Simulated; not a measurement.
**KScC: a trial structure relaxed**

Aim: relax a trial structure of KScC and see where it ends.

Program: an electronic-structure code. Level of theory: DFT PBE, scalar-relativistic, plane waves, PAW. These are calculated values, not measurements.

## (1) The starting structure

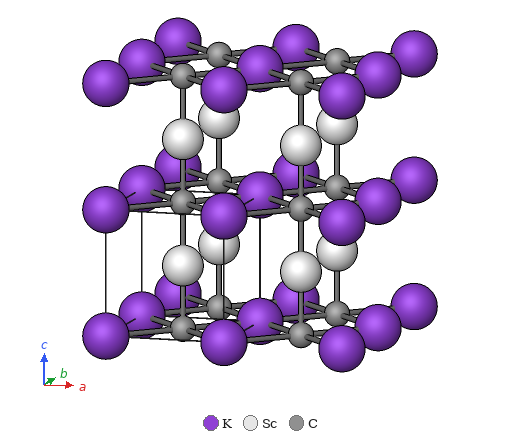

Start, viewed slightly off an axis; potassium purple, scandium white, carbon grey. 2×2×2 cells are drawn. Atoms on the faces are drawn again on the opposite ones.

As a file:

```xyz
3
Lattice="3.9007 0.0000 0.0000 0.0000 3.9381 0.0000 0.0000 0.0000 4.0595" Properties=species:S:1:pos:R:3 pbc="T T T"
K     0.0000    0.0000    0.0000
Sc    1.9503    1.9691    2.0298
C     1.9503    1.9691    0.0000
```

The cell is invented: species swapped into a database cell of TmCoC (Pmmm, No. 47), with K on the Tm sites and Sc on the Co sites. Its size is a rough estimate.

## (2) Probe: one point on a coarse mesh

input.yaml

```yaml
crystal:
  lattice:
    - [3.90065735, 0.0, 0.0]
    - [0.0, 3.93814565, 0.0]
    - [0.0, 0.0, 4.05951324]
  atoms:
    - { symbol: K, position: [0.0, 0.0, 0.0] }
    - { symbol: Sc, position: [0.5, 0.5, 0.5] }
    - { symbol: C, position: [0.5, 0.5, 0.0] }
basis:
  ecutwfc: 420
kpoints:
  mp_grid: { grid: [4, 4, 4] }
hamiltonian:
  xc: pbe
scf:
  occupations: { method: gaussian, width: 0.1 }
  lower_state_search: "off"
output:
  forces: true
  stress: true
  eigenvalues: true
```

The run is started by

```sh
dft run input.yaml --threads 1 --pin off --max-ram 2048MiB --backend cpu --events-out ev --progress --plain --runs-dir out
```

Output, cut to the lines that bear on the results:

```text
Warning: RAYON_NUM_THREADS=1 ignored (pool sized by the plan → 1); use --threads N
[...]
Pseudopotentials: kind: paw
Pseudopotential: K, paw, valence charge 9, recommended cutoff 420 eV (normal), K.paw
Pseudopotential: Sc, paw, valence charge 11, recommended cutoff 420 eV (normal), Sc.paw
Pseudopotential: C, paw, valence charge 4, recommended cutoff 420 eV (normal), C.paw
Functional definition: PBE
[...]
Crystal: 3 atoms, lattice volume = 62.360 Å³
Basis set: ecut = 420 eV, 1229 PW (Γ), exchange–correlation on 54×54×60 points (8 copies of the dense FFT grid, shifted against one another)
Bands: 16, of which v1, the nominal top of the filled ones, is band 12 counted from 1 (11 counted from 0)
Symmetry: 8 space group operations
[...]
SCF converged after 7 iterations
Free energy (F): -3921.000803 eV
[...]
E sigma→0 (E₀):  -3920.996167 eV
Entropy (-TS):   -0.009272 eV (-3.091 meV/atom)
Fermi energy:    7.202552 eV
[...]
--- Forces (eV/Å), atoms counted from 1 ---
  atom   1  K      0.00000000     0.00000000     0.00000000
  atom   2  Sc    -0.00000000     0.00000000     0.00000000
  atom   3  C      0.00000000     0.00000000     0.00000000
[...]
--- Stress (GPa, compression-positive) ---
       12.593864       0.000000       0.000000
        0.000000      12.618172       0.000000
        0.000000       0.000000      12.838569
  P = ⅓ Tr σ = 12.6835 GPa (126.835 kbar)
--- Band table (eV; the first three rows and the last of 27) ---
  k-point 0: bands = ["-41.7196", "-22.2716", "-20.5827", "-20.5758", "-20.1569", "-6.0115", "-5.7117", "-5.7035", "-1.9274", "5.3694", "7.5393", "7.9862", "8.0281", "8.1776", "9.6442", "9.6576"]
[...]
```

It took 1.6 s on 1 thread of Arm Neoverse V2, shared host; peak memory 0.32 GiB.

The probe gives pressure 12.7 GPa, largest force 0.00 eV/Å, gap on this mesh none (metal). A cheap, loose relaxation comes first.

## (3) Spin check on a coarse mesh

input.yaml: that of step 2 with these lines changed.

```diff
@@ -8,3 +8,3 @@
     - { symbol: Sc, position: [0.5, 0.5, 0.5] }
-    - { symbol: C, position: [0.5, 0.5, 0.0] }
+    - { symbol: C, position: [0.5, 0.5, 0.0], spin: 1.0 }
 basis:
@@ -22 +22,4 @@
   eigenvalues: true
+  populations: true
+magnetization:
+  spin_polarized: true
```

The run is started by

```sh
dft run input.yaml --threads 1 --pin off --max-ram 2048MiB --backend cpu --events-out ev --progress --plain --runs-dir out
```

Output, cut to the lines that bear on the results:

```text
[...]
SCF converged after 21 iterations
Magnetization: -0.0000 μB (12.0000 up, 12.0000 down)
Absolute magnetization: 0.0000 μB (∫|ρ↑−ρ↓|, with the PAW one-centre terms)
Spin contamination: 0.0000 ħ² per cell (⟨S²⟩ above its minimum at these occupations)
[...]
--- Band table (eV; the first three rows and the last of 54) ---
  k-point 0 ↑: bands = ["-41.7197", "-22.2716", "-20.5828", "-20.5759", "-20.1571", "-6.0115", "-5.7117", "-5.7035", "-1.9274", "5.3694", "7.5393", "7.9863", "8.0282", "8.1776", "9.6441", "9.6576", "9.6814"]
[...]
--- Löwdin populations: 3 sites ---
  site symbol       q [e]    m [muB]
     0      K      8.4127    -0.0000
     1     Sc     10.3969    -0.0000
     2      C      5.0229     0.0000
  spilling = 0.006975 (of n_electrons = 24.000000)
```

Wall time 8.6 s (1 thread of Arm Neoverse V2, shared host); peak memory 0.34 GiB.

Per atom:

```tsv
atom	Löwdin electrons
K1	8.41
Sc2	10.40
C3	5.02
```

The Löwdin counts miss 0.17 of the 24 electrons, which the atomic orbitals do not span, so they are no charges.

The same cell is solved with trial moments on C. The largest site moment that stays is 0.00 μB and the cell's total 0.00 μB. The workflow keeps spin only above 0.25 μB on a site, so the next run goes without spin.

## (4) Coarse relaxation

input.yaml: that of step 3 with these lines changed.

```diff
@@ -8,3 +8,3 @@
     - { symbol: Sc, position: [0.5, 0.5, 0.5] }
-    - { symbol: C, position: [0.5, 0.5, 0.0], spin: 1.0 }
+    - { symbol: C, position: [0.5, 0.5, 0.0] }
 basis:
@@ -22,4 +22,6 @@
   eigenvalues: true
-  populations: true
-magnetization:
-  spin_polarized: true
+relax:
+  adjacent_minimum: "off"
+  f_tol: 0.04
+  max_steps: 70
+  cell: { stress_tol: 0.4 }
```

The run is started by

```sh
dft run input.yaml --threads 1 --pin off --max-ram 2048MiB --backend cpu --events-out ev --progress --plain --runs-dir out
```

Output:

```text
Warning: RAYON_NUM_THREADS=1 ignored (pool sized by the plan → 1); use --threads N
Engine: dft, aarch64-unknown-linux-gnu
[... 5 set-up lines as earlier in the session ...]
  parameter kappa = 0.804
  parameter beta = 0.06672455060314922
  exchange = pbe_x(kappa = kappa, mu = beta*pi^2/3)
  correlation = pbe_c(beta = beta)
Crystal: 3 atoms, lattice volume = 62.360 Å³
Basis set: ecut = 420 eV, 1229 PW (Γ), exchange–correlation on 54×54×60 points (8 copies of the dense FFT grid, shifted against one another)
Bands: 16, of which v1, the nominal top of the filled ones, is band 12 counted from 1 (11 counted from 0)
[... 1 set-up line as earlier in the session ...]
Space group: Pmmm (ITA 47), of the structure as read, at distance tolerance 4.0e-5 Å
k-points: 27 of 64
Non-local potential: K, projectors of the file, l = 0: 3, l = 1: 2, l = 2: 2
Non-local potential: Sc, projectors of the file, l = 0: 3, l = 1: 2, l = 2: 3, l = 3: 1
Non-local potential: C, projectors of the file, l = 0: 2, l = 1: 2, l = 2: 1
PAW form: soft (Blöchl's): semilocal exchange-correlation on the pseudo side does not see the compensation charge
PAW one-centre angular grid: K, 110 points (default); XC on 64 Gauss nodes
PAW one-centre angular grid: Sc, 590 points (default); XC on 64 Gauss nodes
PAW one-centre angular grid: C, 110 points (default); XC on 64 Gauss nodes
Initial density: superposition of atomic densities (neutral atoms: chi_scale 0, normalization atom), corrected by the library's trained network
Initial wavefunctions: pseudopotential atomic-orbital guess
Functional: x = pbe(κ = 0.804, μ = 0.2195149727645171), c = pbe(β = 0.06672455060314922)
SCF iter   1: F=—  HF=-3921.004749 eV  |F-HF|=—  |Δ(HF+E_count)|=         —  Δρ=6.20e-3  dr2=2.67e-2  ethr=1.77e-3  ⟨swp⟩=5.0  Hψ=2146  notcnv=0
preconditioner: auto → Resta (q_TF=auto, 2.327 Å⁻¹)  ε∞=4.8  [insulator: Δε(μ)=0.118 eV  Ē_g=8.993 eV  σ=0.100 eV  W_gap=0.58  n_scr=18 (ndim 8)  ℏωp=17.6 eV  f_vac=0.000  D(μ)=2.04/eV (n_scr^D=18)  ε∞_Penn≈4.8]
SCF iter   2: F=—  HF=-3921.001625 eV  |F-HF|=—  |Δ(HF+E_count)|=   3.12e-3  Δρ=3.36e-3  dr2=9.27e-3  ethr=1.11e-4  ⟨swp⟩=1.5  Hψ=662  notcnv=0
SCF iter   3: F=—  HF=-3921.000857 eV  |F-HF|=—  |Δ(HF+E_count)|=   7.67e-4  Δρ=1.96e-3  dr2=2.42e-3  ethr=3.86e-5  ⟨swp⟩=2.0  Hψ=521  notcnv=0
SCF iter   4: F=—  HF=-3921.000768 eV  |F-HF|=—  |Δ(HF+E_count)|=   8.96e-5  Δρ=6.53e-4  dr2=3.13e-4  ethr=1.01e-5  ⟨swp⟩=1.6  Hψ=456  notcnv=0
SCF iter   5: F=—  HF=-3921.000782 eV  |F-HF|=—  |Δ(HF+E_count)|=   1.44e-5  Δρ=1.53e-4  dr2=1.86e-5  ethr=1.31e-6  ⟨swp⟩=1.9  Hψ=482  notcnv=0
SCF iter   6: F=—  HF=-3921.000803 eV  |F-HF|=—  |Δ(HF+E_count)|=   2.03e-5  Δρ=2.49e-5  dr2=6.39e-7  ethr=7.76e-8  ⟨swp⟩=2.0  Hψ=531  notcnv=0
SCF iter   7: F=-3921.000803 eV  HF=-3921.000803 eV  |F-HF|=8.37e-9  |Δ(HF+E_count)|=   2.07e-7  Δρ=7.72e-6  dr2=4.46e-8  ethr=4.17e-10  ⟨swp⟩=5.3  Hψ=1958  notcnv=0
SCF 1 converged in 7 iterations: F = -3921.000803 eV  dr2 = 4.46e-8
relax step   1: F+E_penalty+E_count = -3921.00080279 eV  Δ(F+E_penalty+E_count) = +0.000e0 eV  max|allowed force component| = 8.940e-30 eV/Å  Δτ_max = 0.0000 Å  P = +12.684 GPa  Ω = 62.360 Å³  (7 SCF iters, dr2 threshold 1.00e-7 eV, accepted)
Crystal: 3 atoms, lattice volume = 70.001 Å³
Basis set: ecut = 420 eV, 1357 PW (Γ), exchange–correlation on 54×54×60 points (8 copies of the dense FFT grid, shifted against one another)
Initial density: handed on by an earlier stage of this run
Initial wavefunctions: those handed on with the density
iter 1 solved again at ethr=1.38e-3 eV; its pass at ethr=3.10e-3 eV (dr2=3.32e-1 eV) is discarded
SCF iter   1: F=—  HF=-3921.480547 eV  |F-HF|=—  |Δ(HF+E_count)|=         —  Δρ=1.43e-2  dr2=3.32e-1  ethr=1.38e-3  ⟨swp⟩=1.0  Hψ=2814  notcnv=0
preconditioner: auto → Kerker (q_TF=auto, 2.282 Å⁻¹)  [metal: Δε(μ)=0.055 eV  Ē_g=8.935 eV  σ=0.100 eV  W_gap=0.30  n_scr=18 (ndim 8)  ℏωp=16.6 eV  f_vac=0.000  D(μ)=2.53/eV (n_scr^D=18)]
SCF iter   2: F=—  HF=-3921.429365 eV  |F-HF|=—  |Δ(HF+E_count)|=   5.12e-2  Δρ=4.51e-3  dr2=2.69e-2  ethr=1.38e-3  ⟨swp⟩=2.0  Hψ=578  notcnv=0
SCF iter   3: F=—  HF=-3921.424902 eV  |F-HF|=—  |Δ(HF+E_count)|=   4.46e-3  Δρ=2.04e-3  dr2=8.91e-3  ethr=1.12e-4  ⟨swp⟩=2.0  Hψ=645  notcnv=0  defer=3
SCF iter   4: F=—  HF=-3921.423139 eV  |F-HF|=—  |Δ(HF+E_count)|=   1.76e-3  Δρ=8.98e-4  dr2=1.22e-3  ethr=3.71e-5  ⟨swp⟩=1.9  Hψ=487  notcnv=0  defer=3
SCF iter   5: F=—  HF=-3921.422930 eV  |F-HF|=—  |Δ(HF+E_count)|=   2.09e-4  Δρ=2.40e-4  dr2=6.02e-5  ethr=5.08e-6  ⟨swp⟩=2.1  Hψ=517  notcnv=0  defer=3
SCF iter   6: F=—  HF=-3921.422800 eV  |F-HF|=—  |Δ(HF+E_count)|=   1.30e-4  Δρ=8.65e-5  dr2=9.26e-6  ethr=2.51e-7  ⟨swp⟩=2.1  Hψ=524  notcnv=0  defer=3
SCF iter   7: F=—  HF=-3921.422802 eV  |F-HF|=—  |Δ(HF+E_count)|=   1.22e-6  Δρ=2.11e-5  dr2=3.98e-7  ethr=3.86e-8  ⟨swp⟩=2.1  Hψ=544  notcnv=0  defer=3
SCF iter   8: F=-3921.422802 eV  HF=-3921.422802 eV  |F-HF|=9.71e-9  |Δ(HF+E_count)|=   3.06e-7  Δρ=4.51e-6  dr2=1.45e-8  ethr=1.25e-9  ⟨swp⟩=5.1  Hψ=1722  notcnv=0
SCF 2 converged in 8 iterations: F = -3921.422802 eV  dr2 = 1.45e-8
relax step   2: F+E_penalty+E_count = -3921.42280184 eV  Δ(F+E_penalty+E_count) = -4.220e-1 eV  max|allowed force component| = 7.889e-30 eV/Å  Δτ_max = 0.0000 Å  P = +5.434 GPa  Ω = 70.001 Å³  energy of the carried Pulay correction = -4.117e-3 eV  (8 SCF iters, dr2 threshold 3.00e-7 eV, accepted)
Crystal: 3 atoms, lattice volume = 77.308 Å³
Basis set: ecut = 420 eV, 1513 PW (Γ), exchange–correlation on 54×54×60 points (8 copies of the dense FFT grid, shifted against one another)
iter 1 solved again at ethr=5.04e-4 eV; its pass at ethr=3.10e-3 eV (dr2=1.21e-1 eV) is discarded
SCF iter   1: F=—  HF=-3921.617938 eV  |F-HF|=—  |Δ(HF+E_count)|=         —  Δρ=8.09e-3  dr2=1.21e-1  ethr=5.04e-4  ⟨swp⟩=1.0  Hψ=2896  notcnv=0
preconditioner: auto → Kerker (q_TF=auto, 2.245 Å⁻¹)  [metal: Δε(μ)=0.068 eV  Ē_g=8.934 eV  σ=0.100 eV  W_gap=0.34  n_scr=18 (ndim 8)  ℏωp=15.8 eV  f_vac=0.000  D(μ)=2.15/eV (n_scr^D=18)]
SCF iter   2: F=—  HF=-3921.598094 eV  |F-HF|=—  |Δ(HF+E_count)|=   1.98e-2  Δρ=2.77e-3  dr2=1.35e-2  ethr=5.03e-4  ⟨swp⟩=2.0  Hψ=561  notcnv=0
SCF iter   3: F=—  HF=-3921.595986 eV  |F-HF|=—  |Δ(HF+E_count)|=   2.11e-3  Δρ=1.44e-3  dr2=5.18e-3  ethr=5.62e-5  ⟨swp⟩=1.9  Hψ=500  notcnv=0
SCF iter   4: F=—  HF=-3921.595097 eV  |F-HF|=—  |Δ(HF+E_count)|=   8.88e-4  Δρ=6.44e-4  dr2=6.48e-4  ethr=2.16e-5  ⟨swp⟩=1.9  Hψ=480  notcnv=0
SCF iter   5: F=—  HF=-3921.595006 eV  |F-HF|=—  |Δ(HF+E_count)|=   9.10e-5  Δρ=2.27e-4  dr2=7.68e-5  ethr=2.70e-6  ⟨swp⟩=2.0  Hψ=520  notcnv=0
SCF iter   6: F=—  HF=-3921.594861 eV  |F-HF|=—  |Δ(HF+E_count)|=   1.45e-4  Δρ=1.43e-4  dr2=2.80e-5  ethr=3.20e-7  ⟨swp⟩=2.0  Hψ=545  notcnv=0
SCF iter   7: F=—  HF=-3921.594859 eV  |F-HF|=—  |Δ(HF+E_count)|=   1.84e-6  Δρ=2.37e-5  dr2=7.20e-7  ethr=1.17e-7  ⟨swp⟩=2.0  Hψ=501  notcnv=0
SCF iter   8: F=-3921.594859 eV  HF=-3921.594859 eV  |F-HF|=1.21e-8  |Δ(HF+E_count)|=   2.29e-7  Δρ=5.35e-6  dr2=3.95e-8  ethr=1.25e-9  ⟨swp⟩=5.1  Hψ=1887  notcnv=0
SCF 3 converged in 8 iterations: F = -3921.594859 eV  dr2 = 3.95e-8
relax step   3: F+E_penalty+E_count = -3921.59485944 eV  Δ(F+E_penalty+E_count) = -1.721e-1 eV  max|allowed force component| = 8.415e-30 eV/Å  Δτ_max = 0.0000 Å  P = +1.511 GPa  Ω = 77.308 Å³  energy of the carried Pulay correction = -7.620e-3 eV  (8 SCF iters, dr2 threshold 3.00e-7 eV, accepted)
[... 12 lines left out ...]
relax step   4: F+E_penalty+E_count = -3921.63147513 eV  Δ(F+E_penalty+E_count) = -3.662e-2 eV  max|allowed force component| = 8.940e-30 eV/Å  Δτ_max = 0.0000 Å  P = +0.149 GPa  Ω = 83.579 Å³  energy of the carried Pulay correction = -1.032e-2 eV  (7 SCF iters, dr2 threshold 3.00e-7 eV, accepted)
[... 10 lines left out ...]
relax step   5: F+E_penalty+E_count = -3921.63304227 eV  Δ(F+E_penalty+E_count) = -1.567e-3 eV  max|allowed force component| = 0.000e0 eV/Å  Δτ_max = 0.0000 Å  P = -0.046 GPa  Ω = 83.206 Å³  energy of the carried Pulay correction = -1.017e-2 eV  (5 SCF iters, dr2 threshold 3.00e-7 eV, accepted)
[... 12 lines left out ...]
relax step   6: F+E_penalty+E_count = -3921.67188304 eV  Δ(F+E_penalty+E_count) = -3.884e-2 eV  max|allowed force component| = 8.415e-30 eV/Å  Δτ_max = 0.0000 Å  P = +0.447 GPa  Ω = 83.206 Å³  stress off target by 6.14e-1 GPa  SCF on the basis re-selected at this cell (its energy is not comparable with the rows above)  (7 SCF iters)
[... 12 lines left out ...]
relax step   7: F+E_penalty+E_count = -3921.67543869 eV  Δ(F+E_penalty+E_count) = -3.556e-3 eV  max|allowed force component| = 3.524e-29 eV/Å  Δτ_max = 0.0000 Å  P = +0.156 GPa  Ω = 84.961 Å³  energy of the carried Pulay correction = -8.061e-4 eV  (6 SCF iters, dr2 threshold 3.00e-7 eV, accepted)
Basis set: ecut = 420 eV, 1669 PW (Γ), exchange–correlation on 64×64×60 points (8 copies of the dense FFT grid, shifted against one another)
iter 1 solved again at ethr=3.32e-8 eV; its pass at ethr=3.10e-3 eV (dr2=7.97e-6 eV) is discarded
SCF iter   1: F=—  HF=-3921.676294 eV  |F-HF|=—  |Δ(HF+E_count)|=         —  Δρ=5.41e-5  dr2=1.19e-6  ethr=3.32e-8  ⟨swp⟩=2.9  Hψ=3293  notcnv=0
preconditioner: auto → Kerker (q_TF=auto, 2.210 Å⁻¹)  [metal: Δε(μ)=0.051 eV  Ē_g=9.066 eV  σ=0.100 eV  W_gap=0.28  n_scr=18 (ndim 8)  ℏωp=15.1 eV  f_vac=0.000  D(μ)=2.58/eV (n_scr^D=18)]
SCF iter   2: F=—  HF=-3921.676272 eV  |F-HF|=—  |Δ(HF+E_count)|=   2.15e-5  Δρ=2.75e-5  dr2=3.49e-7  ethr=4.94e-9  ⟨swp⟩=2.0  Hψ=537  notcnv=0
SCF iter   3: F=—  HF=-3921.676273 eV  |F-HF|=—  |Δ(HF+E_count)|=   3.93e-7  Δρ=1.66e-5  dr2=7.29e-8  ethr=1.45e-9  ⟨swp⟩=2.0  Hψ=500  notcnv=0
SCF iter   4: F=—  HF=-3921.676273 eV  |F-HF|=—  |Δ(HF+E_count)|=   2.88e-7  Δρ=3.31e-6  dr2=1.32e-8  ethr=3.04e-10  ⟨swp⟩=2.0  Hψ=538  notcnv=0
SCF iter   5: F=-3921.676273 eV  HF=-3921.676273 eV  |F-HF|=5.06e-10  |Δ(HF+E_count)|=   9.67e-9  Δρ=9.61e-7  dr2=1.13e-9  ethr=8.00e-12  ⟨swp⟩=3.0  Hψ=1507  notcnv=0
SCF 8 converged in 5 iterations: F = -3921.676273 eV  dr2 = 1.13e-9
relax step   8: F+E_penalty+E_count = -3921.67627301 eV  Δ(F+E_penalty+E_count) = -8.343e-4 eV  max|allowed force component| = 3.576e-29 eV/Å  Δτ_max = 0.0000 Å  P = +0.155 GPa  Ω = 84.961 Å³  stress off target by 1.95e-1 GPa  SCF on the basis re-selected at this cell (its energy is not comparable with the rows above)  (5 SCF iters)
basis re-selected at this cell: Δ(F+E_penalty+E_count) = -8.343e-4 eV, ΔP = -0.000 GPa vs the last step (what re-selecting the basis moved, of the pressure what is left beyond the Pulay correction that the steps carried, after the strain that the cell walked since its last selection, with what the two solves' SCF thresholds leave and, on support functions, any second-order correction that the steps lacked; it is no measure of the basis error at this ecutwfc). The dense FFT grid was sized anew with the basis: this SCF ran on 32×32×30 points, the steps before it on 30×32×30, so part of this shift can come from that change (see relax.cell in the input reference). This SCF's stress stands 1.95e-1 GPa from its target on what of the cell is left free (relax.cell.stress_tol is 4.00e-1 GPa) and its largest allowed force component is 3.58e-29 eV/Å (relax.f_tol is 4.00e-2 eV/Å): within both
SCF converged after 5 iterations
Free energy (F): -3921.676273 eV
Harris-Foulkes:  -3921.676273 eV  (|F-HF|=5.06e-10)
Internal energy: -3921.663382 eV  (E = F + TS)
E sigma→0 (E₀):  -3921.669827 eV
Entropy (-TS):   -0.012891 eV (-4.297 meV/atom)
Fermi energy:    4.645856 eV
--- Per-component energies (eV) ---
  E_band       = -322.335131
  E_kinetic    = 597.667840
  E_local      = -1824.408936  (includes V_loc(G=0)·N_el)
  E_nonlocal   = 123.935191
  E_hartree    = 640.689071
  E_xc         = -285.095343
  E_vxc        = -350.227558  (∫ρ·V_xc dr)
  E_paw        = -1835.788842  (= ΣΔE_a)
  E_vpaw       = -150.680575  (= ΣTr[D̂ρ^β])
  E_aug_tail   = 0.000011  (compensation charges beyond the density's cutoff)
  E_ewald      = -1338.662374
  E_smearing   = -0.012891  (= −TS)
  E_closure    = 0.000000  (closes the sum)
  Σ components = -3921.676273   (vs F -3921.676273, Δ=0.00e0)
--- Forces (eV/Å), atoms counted from 1 ---
  atom   1  K     -0.00000000     0.00000000     0.00000000
  atom   2  Sc     0.00000000    -0.00000000     0.00000000
  atom   3  C      0.00000000     0.00000000     0.00000000
  max |Σ_I F_I| component: 4.42e-29 eV/Å
--- Stress (GPa, compression-positive) ---
        0.165230       0.000000      -0.000000
        0.000000       0.195116       0.000000
       -0.000000       0.000000       0.106017
  P = ⅓ Tr σ = 0.1555 GPa (1.555 kbar)
--- Band table (eV; the first three rows and the last of 27) ---
  k-point 0: bands = ["-44.7643", "-25.6124", "-23.6275", "-23.6203", "-23.0747", "-9.2286", "-9.0475", "-9.0471", "-4.2025", "3.1161", "4.8604", "4.9096", "5.2090", "5.4036", "6.4708", "6.7931"]
  k-point 1: bands = ["-44.7642", "-25.6088", "-23.6261", "-23.6189", "-23.0885", "-9.3029", "-9.0409", "-9.0404", "-3.6975", "3.3275", "3.8226", "4.1297", "4.1658", "5.4316", "6.5473", "7.9674"]
  k-point 2: bands = ["-44.7640", "-25.6051", "-23.6247", "-23.6175", "-23.1023", "-9.3753", "-9.0342", "-9.0337", "-3.0235", "2.0346", "3.6852", "3.7172", "4.0957", "5.7011", "6.6277", "8.6567"]
  k-point 26: bands = ["-44.7636", "-25.5997", "-23.6292", "-23.6229", "-23.1018", "-9.3549", "-9.0958", "-9.0870", "-2.8522", "2.2996", "3.1934", "3.2102", "5.6365", "6.1802", "6.1858", "6.9016"]
--- Relaxed structure (6 steps of the walk, 6 accepted, 2 SCFs on fresh bases) ---
  F+E_penalty+E_count = -3921.67627301 eV   max|allowed force component| = 3.576e-29 eV/Å   (the final SCF, on the basis selected at the relaxed cell)
  cell:  # Å, volume = 84.9610 Å³
    - [4.48896472842919, 0.0, 0.0]
    - [0.0, 4.545257582228501, 0.0]
    - [0.0, 0.0, 4.164042194876315]
  atoms:
    - { symbol: K, position: [-1.5429530297528214e-36, 0.0, 0.0] }
    - { symbol: Sc, position: [0.49999999999999994, 0.4999999999999999, 0.49999999999999994] }
    - { symbol: C, position: [0.49999999999999994, 0.4999999999999999, 0.0] }
```

Wall time 16 s (1 thread of Arm Neoverse V2, shared host); peak memory 0.36 GiB.

The steps of the relaxation:

```
step  energy from step 1 (eV/cell)  largest force component (eV/Å)  pressure (GPa)  volume (Å³)
   1                        0.0000                          0.0000           12.68        62.36
   2                       -0.4220                          0.0000            5.43        70.00
   3                       -0.5941                          0.0000            1.51        77.31
   4                       -0.6307                          0.0000            0.15        83.58
   5                       -0.6322                          0.0000           -0.05        83.21
   6                       -0.6711                          0.0000            0.45        83.21
   7                       -0.6746                          0.0000            0.16        84.96
   8                       -0.6755                          0.0000            0.16        84.96
```

Step 1 is the start. Steps 6, 8 each repeat the geometry before them on a plane-wave basis chosen anew, so the energy can jump there without any move.

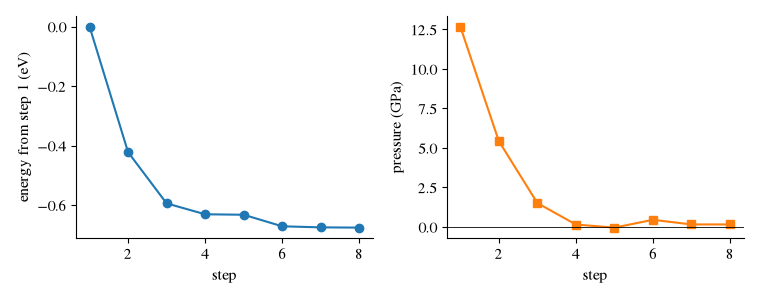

Energy and pressure along the relaxation.

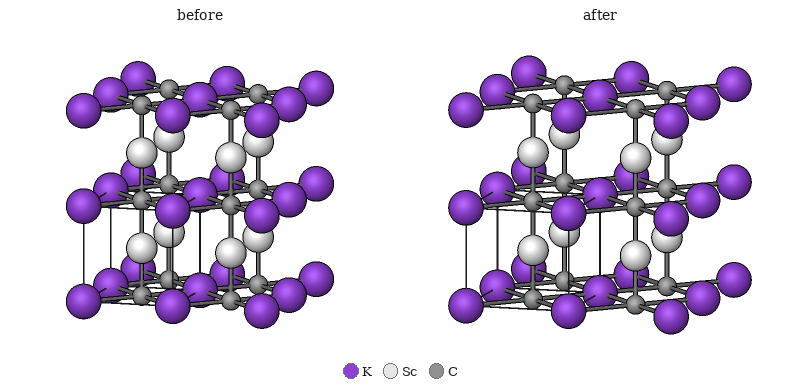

The structure before (left) and after (right) the relaxation, drawn at the same scale.

|  | before | after | change |
| --- | --- | --- | --- |
| a (Å) | 3.901 | 4.489 | +15.1 % |
| b (Å) | 3.938 | 4.545 | +15.4 % |
| c (Å) | 4.060 | 4.164 | +2.6 % |
| volume (Å³/atom) | 20.79 | 28.32 | +36.2 % |
| shortest distance (Å) | 2.030 | 2.082 | +2.6 % |
| space group (0.01 Å) | Pmmm | Pmmm | same |

The run keeps the 8 symmetry operations of the start, so it could not have lowered the symmetry.

[end of part 1 of 2]
